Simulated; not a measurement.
# CH₄F₂O₃W: inputs that go wrong

3 inputs were typed for CH₄F₂O₃W. Each is run as it stands; the log then has to tell whether the result can be used.

Computed with an electronic-structure code, Gaussian basis. Level: the settings change from run to run.

## (1) The relaxed structure

The structure was relaxed beforehand with PBE0-D4 in a triple-zeta def2 set. W takes a core potential in def2 sets; no spin-orbit term is included.

SMILES `C[O][W](=[O])([OH])([F])[F]`, 11 atoms, charge 0, spin multiplicity 1.

Atoms are counted from 1 here; the program's logs count them from 0.

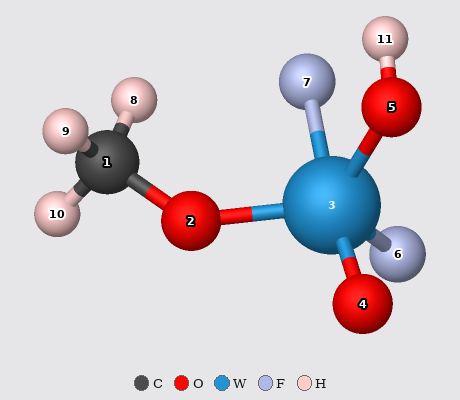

The structure; carbon dark grey, oxygen red, tungsten blue, fluorine light blue, hydrogen pink; atoms are numbered from 1 in the order of the file.

Coordinates:

```xyz
11
CH4F2O3W
C     0.2867   -1.8352    0.1221
O    -0.6811   -0.7966    0.1493
W    -0.5747    1.0395    0.1942
O    -2.2292    1.3606   -0.0070
O    -0.1162    1.9250   -1.3937
F    -0.3887    1.8299    1.8548
F     1.3830    0.8284    0.2897
H     1.2895   -1.4343    0.2723
H     0.2198   -2.3375   -0.8443
H     0.0357   -2.5414    0.9146
H     0.8407    1.9045   -1.5315
```

## (2) Input 1

Input file in.yaml:

```yaml
crystal:
  periodic: [false, false, false]
  atoms:
    - {symbol: C, position_ang: [0.286685, -1.835211, 0.122058]}
    - {symbol: O, position_ang: [-0.681126, -0.796631, 0.149346]}
    - {symbol: W, position_ang: [-0.574745, 1.039545, 0.194232]}
    - {symbol: O, position_ang: [-2.229180, 1.360562, -0.007033]}
    - {symbol: O, position_ang: [-0.116162, 1.925024, -1.393675]}
    - {symbol: F, position_ang: [-0.388750, 1.829866, 1.854821]}
    - {symbol: F, position_ang: [1.383009, 0.828443, 0.289733]}
    - {symbol: H, position_ang: [1.289511, -1.434288, 0.272288]}
    - {symbol: H, position_ang: [0.219778, -2.337454, -0.844340]}
    - {symbol: H, position_ang: [0.035727, -2.541361, 0.914635]}
    - {symbol: H, position_ang: [0.840655, 1.904505, -1.531463]}
basis:
  gaussian: {orbitals: def2-mTZVP, final_grid: {core_spheres: 1, valence_spheres: 1, degree: 3}}
hamiltonian: {xc: {name: wB97M-V}}
output: {forces: true}
```

Command:

```sh
dft run in.yaml --threads 4 --pin off --events-out ev --progress --plain --max-ram 11315MiB
```

Output, shortened:

```text
Functional definition: wB97M-V
  name "wB97M-V"
  cite "Mardirossian & Head-Gordon, J. Chem. Phys. 144, 214110 (2016) doi:10.1063/1.4952647"
  cite "Becke, J. Chem. Phys. 107, 8554 (1997) doi:10.1063/1.475007"
  cite "Vydrov & Van Voorhis, J. Chem. Phys. 133, 244103 (2010) doi:10.1063/1.3521275"
  # Of w^i u^j: cxij and so on, Table III.
[...]
  gx(w, u) = 1 - cx + cx01*u + cx10*w
  gss(w, u) = css00 + css04*u^4 + css10*w + css20*w^2 + css43*w^4*u^3
  gos(w, u) = cos00 + cos10*w + (cos20 + cos21*u)*w^2 + (cos60 + cos61*u)*w^6
[...]
      + integral(e_c_pw_mod_opposite_spin*gos(b97_w_opposite, b97_u_opposite)) + vv10(b, c)
1464 factors; their error is unknown
437 factors; integrals over basis functions are off by at most 9.8e-6 eV
[...]
mean field -14517.46641223 eV, -533.5070503572 hartree, gradient 8.1e-5 eV, S^2 0.000000; 0 other end points of the search recorded, 0 dependent functions left out
[...]
reference -14517.46669616 eV, -533.5070607914 hartree; 33, 33 occupied and 144, 144 virtual orbitals, 1464 factors
Total energy: -14517.46669616 eV, -533.5070607914 hartree
Atom 0 at     0.286685    -1.835211     0.122058 Å, force    -5.786025     0.140521    -0.432407 eV/Å
Atom 1 at    -0.681126    -0.796631     0.149346 Å, force     8.654021    -8.078997     2.956805 eV/Å
Atom 2 at    -0.574745     1.039545     0.194232 Å, force    -8.434316    -0.495059    -1.224679 eV/Å
Atom 3 at    -2.229180     1.360562    -0.007033 Å, force     5.995341     3.453252   -10.425940 eV/Å
Atom 4 at    -0.116162     1.925024    -1.393675 Å, force     2.445685    -3.112118     9.729639 eV/Å
Atom 5 at    -0.388750     1.829866     1.854821 Å, force     3.512906    -0.056040     0.780270 eV/Å
Atom 6 at     1.383009     0.828443     0.289733 Å, force     1.812450     0.653870    -4.730379 eV/Å
Atom 7 at     1.289511    -1.434288     0.272288 Å, force    -1.397815    -0.315818    -1.023491 eV/Å
Atom 8 at     0.219778    -2.337454    -0.844340 Å, force    -0.233361     3.604111     2.577257 eV/Å
Atom 9 at     0.035727    -2.541361     0.914635 Å, force     0.936803     2.126751    -0.150109 eV/Å
Atom 10 at     0.840655     1.904505    -1.531463 Å, force    -7.505688     2.079526     1.943033 eV/Å
Dipole moment:    -0.424261    -0.744163    -0.475304 e Å
```

Run time: 38 s. Hardware: 4 threads of Arm Neoverse V1, shared host; peak memory 0.63 GiB.

**Diagnosis.** It ended without an error, which proves nothing about the input. The integration grid is far too coarse. Its energy carries the error of the grid. To mend it, drop final_grid and take the default grid.

## (3) Input 2

Input file in.yaml:

```yaml
crystal:
  periodic: [false, false, false]
  atoms:
    - {symbol: C, position_ang: [0.286685, -1.835211, 0.122058]}
    - {symbol: O, position_ang: [-0.681126, -0.796631, 0.149346]}
    - {symbol: W, position_ang: [-0.574745, 1.039545, 0.194232]}
    - {symbol: O, position_ang: [-2.229180, 1.360562, -0.007033]}
    - {symbol: O, position_ang: [-0.116162, 1.925024, -1.393675]}
    - {symbol: F, position_ang: [-0.388750, 1.829866, 1.854821]}
    - {symbol: F, position_ang: [1.383009, 0.828443, 0.289733]}
    - {symbol: H, position_ang: [1.289511, -1.434288, 0.272288]}
    - {symbol: H, position_ang: [0.219778, -2.337454, -0.844340]}
    - {symbol: H, position_ang: [0.035727, -2.541361, 0.914635]}
    - {symbol: H, position_ang: [0.840655, 1.904505, -1.531463]}
basis:
  gaussian: {orbitals: def2-mTZVPP, final_grid: {core_spheres: 1, valence_spheres: 1, degree: 5}}
hamiltonian: {xc: {name: r2SCAN}}
output: {forces: true}
```

The command is unchanged.

Output, shortened:

```text
Functional definition: r2SCAN
  name "r2SCAN"
  cite "Furness, Kaplan, Ning, Perdew & Sun, J. Phys. Chem. Lett. 11, 8208 (2020) doi:10.1021/acs.jpclett.0c02405"
  cite "Furness, Kaplan, Ning, Perdew & Sun, J. Phys. Chem. Lett. 11, 9248 (2020) doi:10.1021/acs.jpclett.0c03077"
  parent r2scan
[...]
1515 factors; their error is unknown
[...]
mean field -14468.48523940 eV, -531.7070254565 hartree, gradient 3.0e-5 eV, S^2 0.000000; 0 other end points of the search recorded, 0 dependent functions left out
[...]
reference -14468.48528334 eV, -531.7070270710 hartree; 33, 33 occupied and 162, 162 virtual orbitals, 1515 factors
Total energy: -14468.48528334 eV, -531.7070270710 hartree
Atom 0 at     0.286685    -1.835211     0.122058 Å, force     2.361619    -0.005438    -1.931412 eV/Å
Atom 1 at    -0.681126    -0.796631     0.149346 Å, force     7.125691    11.534303     1.853701 eV/Å
Atom 2 at    -0.574745     1.039545     0.194232 Å, force   -23.944809    -8.675879   -12.631297 eV/Å
Atom 3 at    -2.229180     1.360562    -0.007033 Å, force    25.693328     2.919471     6.403365 eV/Å
Atom 4 at    -0.116162     1.925024    -1.393675 Å, force     8.029001    -6.832517    12.713870 eV/Å
Atom 5 at    -0.388750     1.829866     1.854821 Å, force    -2.193216    -4.745231    -9.205095 eV/Å
Atom 6 at     1.383009     0.828443     0.289733 Å, force    -4.332700     0.481458    -1.771357 eV/Å
Atom 7 at     1.289511    -1.434288     0.272288 Å, force    -4.755045    -0.930705     0.113785 eV/Å
Atom 8 at     0.219778    -2.337454    -0.844340 Å, force     0.435055     3.090856     5.764376 eV/Å
Atom 9 at     0.035727    -2.541361     0.914635 Å, force     0.768141     2.237291    -2.465375 eV/Å
Atom 10 at     0.840655     1.904505    -1.531463 Å, force    -9.187066     0.926391     1.155439 eV/Å
Dipole moment:     0.489443    -0.664464    -0.161953 e Å
```

Wall time 4.4 s (4 threads of Arm Neoverse V1, shared host); peak memory 0.47 GiB.

Diagnosis: It ended without an error, which proves nothing about the input. The integration grid is far too coarse. Its energy carries the error of the grid. To mend it, drop final_grid and take the default grid.

## (4) Input 3

Input file in.yaml:

```yaml
crystal:
  periodic: [false, false, false]
  atoms:
    - {symbol: C, position_ang: [0.286685, -1.835211, 0.122058]}
    - {symbol: O, position_ang: [-0.681126, -0.796631, 0.149346]}
    - {symbol: W, position_ang: [-0.574745, 1.039545, 0.194232]}
    - {symbol: O, position_ang: [-2.229180, 1.360562, -0.007033]}
    - {symbol: O, position_ang: [-0.116162, 1.925024, -1.393675]}
    - {symbol: F, position_ang: [-0.388750, 1.829866, 1.854821]}
    - {symbol: F, position_ang: [1.383009, 0.828443, 0.289733]}
    - {symbol: H, position_ang: [1.289511, -1.434288, 0.272288]}
    - {symbol: H, position_ang: [0.219778, -2.337454, -0.844340]}
    - {symbol: H, position_ang: [0.035727, -2.541361, 0.914635]}
    - {symbol: H, position_ang: [0.840655, 1.904505, -1.531463]}
basis:
  gaussian: {orbitals: def2-mTZVPP}
hamiltonian: {xc: {name: HF}}
correlation: {method: mp2, frozen_orbitals: {C: 9}}
```

Launched as before.

Output:

```text
Functional definition: HF
  name "HF"
  cite "Fock, Z. Phys. 61, 126 (1930) doi:10.1007/BF01340294"
  parent pbe
  exchange = exact_x
  correlation = 0
Error: "frozen_orbitals" has no count for O
```

Run time: 0.05 s. Hardware: 4 threads of Arm Neoverse V1, shared host.

**Diagnosis.** Refused before any calculation. Frozen orbitals are typed for one element alone, and the program wants a count for each. Fix: leave frozen_orbitals out, or give every element a count that its core really has.

## (5) Summary

| input | level | ended | cause | time |
| --- | --- | --- | --- | --- |
| 1 | wB97M-V/def2-mTZVP | converged | the integration grid is far too coarse | 38 s |
| 2 | r2SCAN/def2-mTZVPP | converged | the integration grid is far too coarse | 4.4 s |
| 3 | MP2/def2-mTZVPP | refused | frozen orbitals are typed for one element alone, and the program wants a count for each | 0.05 s |

**Reading.** 2 converged, 1 refused. A refusal costs next to no computing time. The dangerous case is the input that converges on a wrong geometry, charge, spin, basis or grid: often only a look at the input shows it.
